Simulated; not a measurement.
## SnGe$_{2}$Se$_{6}$: geometry relaxation (part 1 of 2)

SnGe$_{2}$Se$_{6}$ (9 atoms in the cell), computed with DFT PBE, scalar-relativistic, plane waves, PAW, no spin polarisation.

The structure derives from a Materials Project entry. It belongs to a series of runs on one base structure; here: 2 of 3 Sn sites taken by Ge, cell and atoms relaxed.

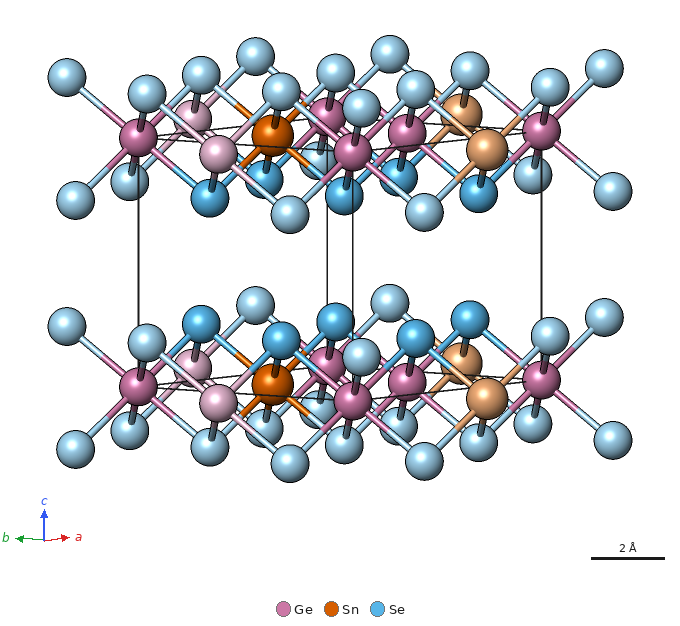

Figure 1. The structure as given in the input (ball-and-stick view of the cell of the calculation, seen at an oblique angle; neighbours outside the cell are drawn fainter). An atom can appear more than once, as a periodic image. Near neighbours in the periodic cell (some may lie outside the picture): Ge has 6 Se at 2.64 Å; Sn has 6 Se at 2.64 Å; Se has 2 Ge at 2.64 Å and 1 Sn at 2.64 Å.

Summary

| quantity | value |
| --- | --- |
| outcome | converged |
| space group (tolerance 0.01 Å) | P-31m (162) |
| electrons treated | 138 |
| free energy | −47430.3602 eV |
| Fermi energy | 6.298 eV |
| gap on the k-point mesh | 0.13 eV |
| pressure | −0.01 GPa |
| final volume | 250.18 Å³ |
| largest force (length of the vector) at the end | 0.001 eV/Å |
| final cell | a = 6.436 Å, b = 6.436 Å, c = 6.974 Å, α = 90.00°, β = 90.00°, γ = 120.00° |
| hardware | 2 threads of AMD EPYC (Zen 3), 32 GiB of memory available, shared host |
| wall time | 2.5 min (CPU time 4.9 min) |
| peak memory | 0.98 GiB |

The input
```yaml
crystal:
  lattice:
    - [5.5645186807, -3.2126763582, 0.0]
    - [0.0, 6.4253527164, 0.0]
    - [0.0, 0.0, 6.9116009459]
  atoms:
    - { symbol: Ge, position: [0.0, 0.0, 0.0] }
    - { symbol: Ge, position: [0.6666666667, 0.3333333333, 0.0] }
    - { symbol: Sn, position: [0.3333333333, 0.6666666667, 0.0] }
    - { symbol: Se, position: [0.3333333333, 0.3333333333, 0.7766752027] }
    - { symbol: Se, position: [0.0, 0.6666666667, 0.7766752027] }
    - { symbol: Se, position: [0.6666666667, 1.0, 0.7766752027] }
    - { symbol: Se, position: [0.0, 0.3333333333, 0.2233247973] }
    - { symbol: Se, position: [0.6666666667, 0.6666666667, 0.2233247973] }
    - { symbol: Se, position: [0.3333333333, 1.0, 0.2233247973] }
basis:
  ecutwfc: 420
kpoints:
  mp_grid: { grid: [6, 6, 6] }
hamiltonian:
  xc: pbe
scf:
  occupations: { method: gaussian, width: 0.1 }
output:
  forces: true
  stress: true
  eigenvalues: true
  write_density: true
  write_potential: true
  elf: true
  volumetric_format: npy
relax:
  adjacent_minimum: "off"
  f_tol: 0.015
  max_steps: 60
  cell: { stress_tol: 0.15 }
```

Run as:
```bash
dft run input.yaml --threads 2 --pin off --max-ram 5120MiB --backend cpu --events-out ev --progress --plain --runs-dir out
```

The program's output
```
Engine: dft, x86_64-unknown-linux-gnu
Pseudopotentials: kind: paw
Pseudopotential: Ge, paw, valence charge 14, recommended cutoff 420 eV (normal), Ge.paw
Pseudopotential: Sn, paw, valence charge 14, recommended cutoff 420 eV (normal), Sn.paw
Pseudopotential: Se, paw, valence charge 16, recommended cutoff 420 eV (normal), Se.paw
Functional definition: PBE
  parameter kappa = 0.804
  parameter beta = 0.06672455060314922
  exchange = pbe_x(kappa = kappa, mu = beta*pi^2/3)
  correlation = pbe_c(beta = beta)
Crystal: 9 atoms, lattice volume = 247.117 Å³
Basis set: ecut = 420 eV, 4871 PW (Γ), exchange–correlation on 90×90×96 points (8 copies of the dense FFT grid, shifted against one another)
Bands: 83, of which v1, the nominal top of the filled ones, is band 69 counted from 1 (68 counted from 0)
Symmetry: 12 space group operations
Space group: P-31m (ITA 162), of the structure as read, at distance tolerance 6.3e-5 Å
k-points: 34 of 216
Non-local potential: Ge, projectors of the file, l = 0: 2, l = 1: 2, l = 2: 3, l = 3: 1
Non-local potential: Sn, projectors of the file, l = 0: 2, l = 1: 2, l = 2: 2, l = 3: 2
Non-local potential: Se, projectors of the file, l = 0: 2, l = 1: 2, l = 2: 3, l = 3: 1
PAW form: soft (Blöchl's): semilocal exchange-correlation on the pseudo side does not see the compensation charge
PAW one-centre angular grid: Ge, 590 points (default); XC on 64 Gauss nodes
PAW one-centre angular grid: Sn, 590 points (default); XC on 64 Gauss nodes
PAW one-centre angular grid: Se, 590 points (default); XC on 64 Gauss nodes
Initial density: superposition of atomic densities (neutral atoms: chi_scale 0, normalization atom), corrected by the library's trained network
Initial wavefunctions: pseudopotential atomic-orbital guess
Functional: x = pbe(κ = 0.804, μ = 0.2195149727645171), c = pbe(β = 0.06672455060314922)
SCF iter   1: F=—  HF=-47430.125844 eV  |F-HF|=—  |Δ(HF+E_count)|=         —  Δρ=2.38e-3  dr2=3.11e-2  ethr=1.77e-3  ⟨swp⟩=5.3  Hψ=9923  notcnv=0  defer=79
preconditioner: auto → LDOS  [metal: Δε(μ)=0.043 eV  Ē_g=9.740 eV  σ=0.100 eV  W_gap=0.23  n_scr=70 (ndim 8)  ℏωp=16.4 eV  f_vac=0.188  D(μ)=1.20/eV (n_scr^D=2)  β→1.0]
SCF iter   2: F=—  HF=-47430.140084 eV  |F-HF|=—  |Δ(HF+E_count)|=   1.42e-2  Δρ=2.73e-3  dr2=8.64e-2  ethr=2.26e-5  ⟨swp⟩=3.5  Hψ=7094  notcnv=0  defer=281
SCF iter   3: F=—  HF=-47430.119449 eV  |F-HF|=—  |Δ(HF+E_count)|=   2.06e-2  Δρ=3.49e-4  dr2=1.13e-3  ethr=2.26e-5  ⟨swp⟩=3.0  Hψ=5056  notcnv=0  defer=281
SCF iter   4: F=—  HF=-47430.119164 eV  |F-HF|=—  |Δ(HF+E_count)|=   2.85e-4  Δρ=7.72e-5  dr2=2.37e-5  ethr=8.22e-7  ⟨swp⟩=2.0  Hψ=3248  notcnv=0  defer=281
SCF iter   5: F=—  HF=-47430.119167 eV  |F-HF|=—  |Δ(HF+E_count)|=   3.20e-6  Δρ=2.02e-5  dr2=1.12e-6  ethr=1.72e-8  ⟨swp⟩=2.0  Hψ=4629  notcnv=0  defer=223
SCF iter   6: F=-47430.119167 eV  HF=-47430.119167 eV  |F-HF|=2.92e-8  |Δ(HF+E_count)|=   2.32e-7  Δρ=4.69e-6  dr2=6.38e-8  ethr=7.25e-11  ⟨swp⟩=15.0  Hψ=26330  notcnv=0
SCF 1 converged in 6 iterations: F = -47430.119167 eV  dr2 = 6.38e-8
  greatest PAW one-centre occupation: 1.000 electrons in one spin orbital (limit 2), on the Se atom at site 6 (counted from 0), in its partial waves of l = 2
relax step   1: F+E_penalty+E_count = -47430.11916702 eV  Δ(F+E_penalty+E_count) = +0.000e0 eV  max|allowed force component| = 7.846e-1 eV/Å  Δτ_max = 0.0000 Å  P = +0.640 GPa  Ω = 247.117 Å³  (6 SCF iters, dr2 threshold 1.00e-7 eV, accepted)
Crystal: 9 atoms, lattice volume = 249.392 Å³
Basis set: ecut = 420 eV, 4907 PW (Γ), exchange–correlation on 90×90×96 points (8 copies of the dense FFT grid, shifted against one another)
Initial density: handed on by an earlier stage of this run
Initial wavefunctions: those handed on with the density
iter 1 solved again at ethr=8.50e-5 eV; its pass at ethr=3.10e-3 eV (dr2=1.17e-1 eV) is discarded
SCF iter   1: F=—  HF=-47430.228408 eV  |F-HF|=—  |Δ(HF+E_count)|=         —  Δρ=7.92e-3  dr2=1.19e-1  ethr=8.50e-5  ⟨swp⟩=2.3  Hψ=11373  notcnv=0
preconditioner: auto → LDOS  [insulator: Δε(μ)=0.178 eV  Ē_g=9.610 eV  σ=0.100 eV  W_gap=0.59  n_scr=70 (ndim 8)  ℏωp=16.3 eV  f_vac=0.188  D(μ)=1.67/eV (n_scr^D=2)  ε∞_Penn≈3.9  β→1.0]
SCF iter   2: F=—  HF=-47430.216529 eV  |F-HF|=—  |Δ(HF+E_count)|=   1.19e-2  Δρ=3.10e-3  dr2=4.11e-2  ethr=8.50e-5  ⟨swp⟩=2.1  Hψ=5648  notcnv=0
SCF iter   3: F=—  HF=-47430.205856 eV  |F-HF|=—  |Δ(HF+E_count)|=   1.07e-2  Δρ=1.02e-3  dr2=1.08e-2  ethr=2.98e-5  ⟨swp⟩=3.0  Hψ=5685  notcnv=0  defer=85
SCF iter   4: F=—  HF=-47430.203299 eV  |F-HF|=—  |Δ(HF+E_count)|=   2.56e-3  Δρ=2.20e-4  dr2=1.16e-4  ethr=7.82e-6  ⟨swp⟩=2.0  Hψ=3378  notcnv=0  defer=85
SCF iter   5: F=—  HF=-47430.203281 eV  |F-HF|=—  |Δ(HF+E_count)|=   1.76e-5  Δρ=6.49e-5  dr2=7.87e-6  ethr=8.42e-8  ⟨swp⟩=2.0  Hψ=3995  notcnv=0  defer=85
SCF iter   6: F=-47430.203282 eV  HF=-47430.203282 eV  |F-HF|=1.02e-7  |Δ(HF+E_count)|=   3.61e-7  Δρ=1.46e-5  dr2=2.63e-7  ethr=6.52e-10  ⟨swp⟩=13.0  Hψ=25358  notcnv=0
SCF 2 converged in 6 iterations: F = -47430.203282 eV  dr2 = 2.63e-7
  greatest PAW one-centre occupation: 1.000 electrons in one spin orbital (limit 2), on the Se atom at site 8 (counted from 0), in its partial waves of l = 2
relax step   2: F+E_penalty+E_count = -47430.20328173 eV  Δ(F+E_penalty+E_count) = -8.411e-2 eV  max|allowed force component| = 5.092e-1 eV/Å  Δτ_max = 0.1901 Å  P = -0.848 GPa  Ω = 249.392 Å³  energy of the carried Pulay correction = -3.298e-4 eV  (6 SCF iters, dr2 threshold 9.00e-7 eV, accepted)
Crystal: 9 atoms, lattice volume = 249.474 Å³
iter 1 solved again at ethr=1.90e-5 eV; its pass at ethr=3.10e-3 eV (dr2=2.62e-2 eV) is discarded
SCF iter   1: F=—  HF=-47430.361127 eV  |F-HF|=—  |Δ(HF+E_count)|=         —  Δρ=3.43e-3  dr2=2.42e-2  ethr=1.90e-5  ⟨swp⟩=2.0  Hψ=10812  notcnv=0
preconditioner: auto → Resta (q_TF=auto, 2.472 Å⁻¹)  ε∞=3.8  [insulator: Δε(μ)=0.130 eV  Ē_g=9.687 eV  σ=0.100 eV  W_gap=0.60  n_scr=70 (ndim 8)  ℏωp=16.3 eV  f_vac=0.192  D(μ)=0.80/eV (n_scr^D=0)  ε∞_Penn≈3.8]
SCF iter   2: F=—  HF=-47430.356100 eV  |F-HF|=—  |Δ(HF+E_count)|=   5.03e-3  Δρ=1.73e-3  dr2=5.85e-3  ethr=1.75e-5  ⟨swp⟩=2.0  Hψ=3055  notcnv=0
SCF iter   3: F=—  HF=-47430.355288 eV  |F-HF|=—  |Δ(HF+E_count)|=   8.12e-4  Δρ=3.40e-4  dr2=3.78e-4  ethr=4.24e-6  ⟨swp⟩=3.0  Hψ=5186  notcnv=0
SCF iter   4: F=—  HF=-47430.355303 eV  |F-HF|=—  |Δ(HF+E_count)|=   1.50e-5  Δρ=1.42e-4  dr2=7.62e-5  ethr=2.74e-7  ⟨swp⟩=2.0  Hψ=5168  notcnv=0
SCF iter   5: F=—  HF=-47430.355306 eV  |F-HF|=—  |Δ(HF+E_count)|=   2.99e-6  Δρ=4.71e-5  dr2=1.30e-5  ethr=5.52e-8  ⟨swp⟩=2.0  Hψ=3996  notcnv=0
SCF iter   6: F=—  HF=-47430.355314 eV  |F-HF|=—  |Δ(HF+E_count)|=   7.43e-6  Δρ=2.06e-5  dr2=2.09e-6  ethr=9.41e-9  ⟨swp⟩=2.0  Hψ=4150  notcnv=0
SCF iter   7: F=-47430.355316 eV  HF=-47430.355315 eV  |F-HF|=2.62e-7  |Δ(HF+E_count)|=   1.86e-6  Δρ=7.18e-6  dr2=2.29e-7  ethr=6.52e-10  ⟨swp⟩=11.4  Hψ=24750  notcnv=0
SCF 3 converged in 7 iterations: F = -47430.355316 eV  dr2 = 2.29e-7
relax step   3: F+E_penalty+E_count = -47430.35531566 eV  Δ(F+E_penalty+E_count) = -1.520e-1 eV  max|allowed force component| = 8.160e-2 eV/Å  Δτ_max = 0.0766 Å  P = -0.306 GPa  Ω = 249.474 Å³  energy of the carried Pulay correction = -3.417e-4 eV  (7 SCF iters, dr2 threshold 9.00e-7 eV, accepted)
Crystal: 9 atoms, lattice volume = 247.545 Å³
iter 1 solved again at ethr=1.61e-6 eV; its pass at ethr=3.10e-3 eV (dr2=2.22e-3 eV) is discarded
SCF iter   1: F=—  HF=-47430.359215 eV  |F-HF|=—  |Δ(HF+E_count)|=         —  Δρ=7.56e-4  dr2=2.10e-3  ethr=1.61e-6  ⟨swp⟩=2.0  Hψ=11637  notcnv=0
preconditioner: auto → Resta (q_TF=auto, 2.475 Å⁻¹)  ε∞=3.8  [insulator: Δε(μ)=0.110 eV  Ē_g=9.720 eV  σ=0.100 eV  W_gap=0.52  n_scr=70 (ndim 8)  ℏωp=16.4 eV  f_vac=0.191  D(μ)=0.91/eV (n_scr^D=0)  ε∞_Penn≈3.8]
SCF iter   2: F=—  HF=-47430.358784 eV  |F-HF|=—  |Δ(HF+E_count)|=   4.31e-4  Δρ=3.87e-4  dr2=4.36e-4  ethr=1.52e-6  ⟨swp⟩=2.0  Hψ=3215  notcnv=0
SCF iter   3: F=—  HF=-47430.358697 eV  |F-HF|=—  |Δ(HF+E_count)|=   8.74e-5  Δρ=8.42e-5  dr2=3.13e-5  ethr=3.16e-7  ⟨swp⟩=2.0  Hψ=3379  notcnv=0
SCF iter   4: F=—  HF=-47430.358723 eV  |F-HF|=—  |Δ(HF+E_count)|=   2.63e-5  Δρ=3.48e-5  dr2=4.80e-6  ethr=2.27e-8  ⟨swp⟩=2.0  Hψ=4150  notcnv=0
SCF iter   5: F=—  HF=-47430.358724 eV  |F-HF|=—  |Δ(HF+E_count)|=   2.03e-7  Δρ=1.34e-5  dr2=9.56e-7  ethr=3.48e-9  ⟨swp⟩=2.0  Hψ=5167  notcnv=0
SCF iter   6: F=-47430.358724 eV  HF=-47430.358724 eV  |F-HF|=2.13e-7  |Δ(HF+E_count)|=   5.69e-7  Δρ=5.03e-6  dr2=1.37e-7  ethr=3.02e-10  ⟨swp⟩=10.6  Hψ=21298  notcnv=0
SCF 4 converged in 6 iterations: F = -47430.358724 eV  dr2 = 1.37e-7
  greatest PAW one-centre occupation: 1.000 electrons in one spin orbital (limit 2), on the Se atom at site 7 (counted from 0), in its partial waves of l = 2
relax step   4: F+E_penalty+E_count = -47430.35872440 eV  Δ(F+E_penalty+E_count) = -3.409e-3 eV  max|allowed force component| = 2.792e-2 eV/Å  Δτ_max = 0.0157 Å  P = +0.092 GPa  Ω = 247.545 Å³  energy of the carried Pulay correction = -6.221e-5 eV  (6 SCF iters, dr2 threshold 4.16e-7 eV, accepted)
Crystal: 9 atoms, lattice volume = 248.830 Å³
Basis set: ecut = 420 eV, 4895 PW (Γ), exchange–correlation on 90×90×96 points (8 copies of the dense FFT grid, shifted against one another)
iter 1 solved again at ethr=1.16e-6 eV; its pass at ethr=3.10e-3 eV (dr2=1.60e-3 eV) is discarded
SCF iter   1: F=—  HF=-47430.360076 eV  |F-HF|=—  |Δ(HF+E_count)|=         —  Δρ=5.38e-4  dr2=1.54e-3  ethr=1.16e-6  ⟨swp⟩=2.0  Hψ=11177  notcnv=0
preconditioner: auto → Resta (q_TF=auto, 2.473 Å⁻¹)  ε∞=3.8  [insulator: Δε(μ)=0.138 eV  Ē_g=9.718 eV  σ=0.100 eV  W_gap=0.63  n_scr=70 (ndim 8)  ℏωp=16.3 eV  f_vac=0.195  D(μ)=0.75/eV (n_scr^D=0)  ε∞_Penn≈3.8]
SCF iter   2: F=—  HF=-47430.359701 eV  |F-HF|=—  |Δ(HF+E_count)|=   3.75e-4  Δρ=2.54e-4  dr2=2.46e-4  ethr=1.11e-6  ⟨swp⟩=2.0  Hψ=3299  notcnv=0
SCF iter   3: F=—  HF=-47430.359636 eV  |F-HF|=—  |Δ(HF+E_count)|=   6.43e-5  Δρ=7.43e-5  dr2=2.48e-5  ethr=1.78e-7  ⟨swp⟩=2.8  Hψ=4485  notcnv=0
SCF iter   4: F=—  HF=-47430.359683 eV  |F-HF|=—  |Δ(HF+E_count)|=   4.71e-5  Δρ=2.88e-5  dr2=3.56e-6  ethr=1.80e-8  ⟨swp⟩=2.2  Hψ=4468  notcnv=0
SCF iter   5: F=—  HF=-47430.359683 eV  |F-HF|=—  |Δ(HF+E_count)|=   2.68e-7  Δρ=1.14e-5  dr2=5.98e-7  ethr=2.58e-9  ⟨swp⟩=2.2  Hψ=5209  notcnv=0
SCF iter   6: F=-47430.359684 eV  HF=-47430.359683 eV  |F-HF|=9.82e-8  |Δ(HF+E_count)|=   3.82e-7  Δρ=3.92e-6  dr2=5.90e-8  ethr=7.12e-11  ⟨swp⟩=6.6  Hψ=17671  notcnv=0
SCF 5 converged in 6 iterations: F = -47430.359684 eV  dr2 = 5.90e-8
relax step   5: F+E_penalty+E_count = -47430.35968356 eV  Δ(F+E_penalty+E_count) = -9.592e-4 eV  max|allowed force component| = 1.999e-2 eV/Å  Δτ_max = 0.0085 Å  P = +0.044 GPa  Ω = 248.830 Å³  energy of the carried Pulay correction = -2.487e-4 eV  (6 SCF iters, dr2 threshold 9.83e-8 eV, accepted)
Crystal: 9 atoms, lattice volume = 250.183 Å³
iter 1 solved again at ethr=3.75e-7 eV; its pass at ethr=3.10e-3 eV (dr2=5.18e-4 eV) is discarded
SCF iter   1: F=—  HF=-47430.359798 eV  |F-HF|=—  |Δ(HF+E_count)|=         —  Δρ=4.62e-4  dr2=4.79e-4  ethr=3.75e-7  ⟨swp⟩=3.0  Hψ=11841  notcnv=0
preconditioner: auto → Resta (q_TF=auto, 2.471 Å⁻¹)  ε∞=3.8  [insulator: Δε(μ)=0.133 eV  Ē_g=9.710 eV  σ=0.100 eV  W_gap=0.61  n_scr=70 (ndim 8)  ℏωp=16.3 eV  f_vac=0.199  D(μ)=0.79/eV (n_scr^D=0)  ε∞_Penn≈3.8]
SCF iter   2: F=—  HF=-47430.359704 eV  |F-HF|=—  |Δ(HF+E_count)|=   9.43e-5  Δρ=2.29e-4  dr2=7.98e-5  ethr=3.47e-7  ⟨swp⟩=2.0  Hψ=3254  notcnv=0
SCF iter   3: F=—  HF=-47430.359775 eV  |F-HF|=—  |Δ(HF+E_count)|=   7.11e-5  Δρ=5.53e-5  dr2=5.89e-6  ethr=5.78e-8  ⟨swp⟩=3.0  Hψ=5204  notcnv=0
SCF iter   4: F=—  HF=-47430.359773 eV  |F-HF|=—  |Δ(HF+E_count)|=   1.97e-6  Δρ=1.80e-5  dr2=1.01e-6  ethr=4.27e-9  ⟨swp⟩=3.0  Hψ=5209  notcnv=0
SCF iter   5: F=—  HF=-47430.359774 eV  |F-HF|=—  |Δ(HF+E_count)|=   6.40e-7  Δρ=5.73e-6  dr2=1.59e-7  ethr=7.34e-10  ⟨swp⟩=3.0  Hψ=5210  notcnv=0
SCF iter   6: F=-47430.359774 eV  HF=-47430.359774 eV  |F-HF|=5.07e-8  |Δ(HF+E_count)|=   2.21e-7  Δρ=2.29e-6  dr2=2.34e-8  ethr=1.81e-11  ⟨swp⟩=6.3  Hψ=17248  notcnv=0
SCF 6 converged in 6 iterations: F = -47430.359774 eV  dr2 = 2.34e-8
relax step   6: F+E_penalty+E_count = -47430.35977381 eV  Δ(F+E_penalty+E_count) = -9.025e-5 eV  max|allowed force component| = 1.248e-3 eV/Å  Δτ_max = 0.0070 Å  P = -0.006 GPa  Ω = 250.183 Å³  energy of the carried Pulay correction = -4.438e-4 eV  (6 SCF iters, dr2 threshold 2.50e-8 eV, accepted)
Initial wavefunctions: pseudopotential atomic-orbital guess (no wavefunctions were taken with the density)
iter 1 solved again at ethr=6.18e-8 eV; its pass at ethr=3.10e-3 eV (dr2=8.53e-5 eV) is discarded
SCF iter   1: F=—  HF=-47430.344436 eV  |F-HF|=—  |Δ(HF+E_count)|=         —  Δρ=4.04e-4  dr2=1.21e-5  ethr=6.18e-8  ⟨swp⟩=3.0  Hψ=18333  notcnv=0
preconditioner: auto → Resta (q_TF=auto, 2.471 Å⁻¹)  ε∞=3.8  [insulator: Δε(μ)=0.134 eV  Ē_g=9.711 eV  σ=0.100 eV  W_gap=0.61  n_scr=70 (ndim 8)  ℏωp=16.3 eV  f_vac=0.199  D(μ)=0.78/eV (n_scr^D=0)  ε∞_Penn≈3.8]
SCF iter   2: F=—  HF=-47430.355467 eV  |F-HF|=—  |Δ(HF+E_count)|=   1.10e-2  Δρ=2.04e-4  dr2=2.30e-6  ethr=8.80e-9  ⟨swp⟩=3.0  Hψ=3779  notcnv=0
SCF iter   3: F=—  HF=-47430.359939 eV  |F-HF|=—  |Δ(HF+E_count)|=   4.47e-3  Δρ=4.54e-5  dr2=3.35e-7  ethr=1.67e-9  ⟨swp⟩=2.7  Hψ=3694  notcnv=0
SCF iter   4: F=—  HF=-47430.360175 eV  |F-HF|=—  |Δ(HF+E_count)|=   2.35e-4  Δρ=6.24e-6  dr2=5.26e-8  ethr=2.43e-10  ⟨swp⟩=2.1  Hψ=5099  notcnv=0
SCF iter   5: F=—  HF=-47430.360179 eV  |F-HF|=—  |Δ(HF+E_count)|=   4.08e-6  Δρ=1.15e-6  dr2=1.09e-8  ethr=3.81e-11  ⟨swp⟩=2.0  Hψ=5170  notcnv=0
SCF iter   6: F=—  HF=-47430.360179 eV  |F-HF|=—  |Δ(HF+E_count)|=   3.07e-8  Δρ=4.61e-7  dr2=1.50e-9  ethr=7.91e-12  ⟨swp⟩=3.0  Hψ=5188  notcnv=0
SCF iter   7: F=-47430.360179 eV  HF=-47430.360179 eV  |F-HF|=1.31e-10  |Δ(HF+E_count)|=   2.63e-9  Δρ=1.09e-7  dr2=3.97e-11  ethr=1.00e-12  ⟨swp⟩=7.6  Hψ=13780  notcnv=0
SCF 7 converged in 7 iterations: F = -47430.360179 eV  dr2 = 3.97e-11
relax step   7: F+E_penalty+E_count = -47430.36017877 eV  Δ(F+E_penalty+E_count) = -4.050e-4 eV  max|allowed force component| = 1.288e-3 eV/Å  Δτ_max = 0.0000 Å  P = -0.008 GPa  Ω = 250.183 Å³  stress off target by 8.98e-3 GPa  SCF on the basis re-selected at this cell (its energy is not comparable with the rows above)  (7 SCF iters)
```

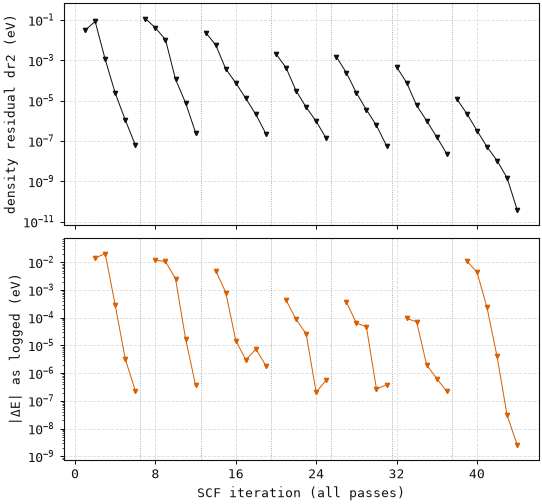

Figure 2. Convergence of the self-consistent field: density residual dr2 and size of the energy change against the SCF iteration. The dotted lines part the SCF passes of the relaxation: geometry steps, rejected trials and re-solves on a re-selected basis. The 7 passes take 6 to 7 iterations each, 44 in all.

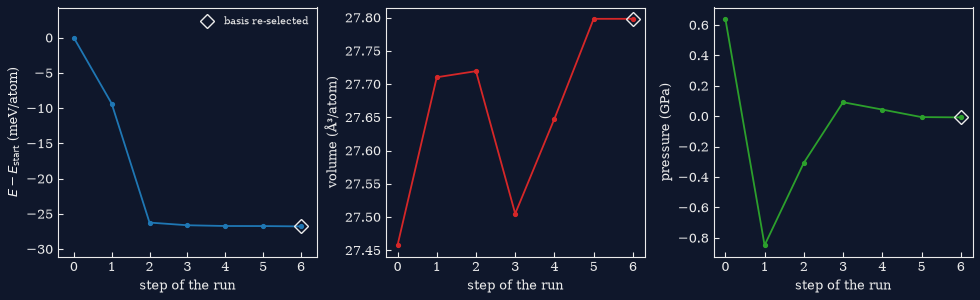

Figure 3. Progress of the relaxation, step by step (the first geometry is step 0 here and step 1 in the log).

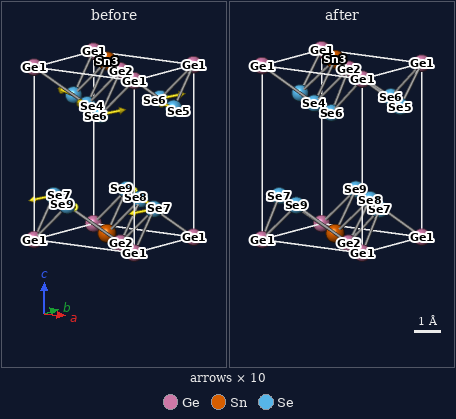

Figure 4. Before (left) and after (right) the relaxation, at one scale (ball-and-stick view of the cell of the calculation, seen slightly off an axis). The yellow arrows give the displacements (without the part carried along by the change of the cell), magnified 10 times. The largest moves relative to the cell, 0.11 Å, are those of Se4, Se5, Se6, Se7, Se8 and Se9. Sn and Ge stay in place. The drawn cell changes as follows: a = b 6.425 → 6.436 Å (+0.2 %), c 6.912 → 6.974 Å (+0.9 %); the volume changes by +1.2 %. Distances before and after: Sn3–Se4 2.640 → 2.726 Å, Ge1–Se4 2.640 → 2.599 Å. Among the angles that change: Se4–Ge1–Se8 180.0° → 176.0°, Se4–Ge1–Se7 90.7° → 94.3°, Se4–Sn3–Se7 90.7° → 88.7°. The space group stays P-31m (No. 162). After 5 geometry steps the energy has fallen by 26.7 meV per atom. The largest force component goes from 0.78 to 0.0013 eV/Å. The pressure goes from 0.64 to −0.01 GPa. A last SCF at the same geometry on a re-selected plane-wave basis shifts the energy by next to nothing (0.0 meV per atom). (Atoms are counted from 1 in the order of the input.)
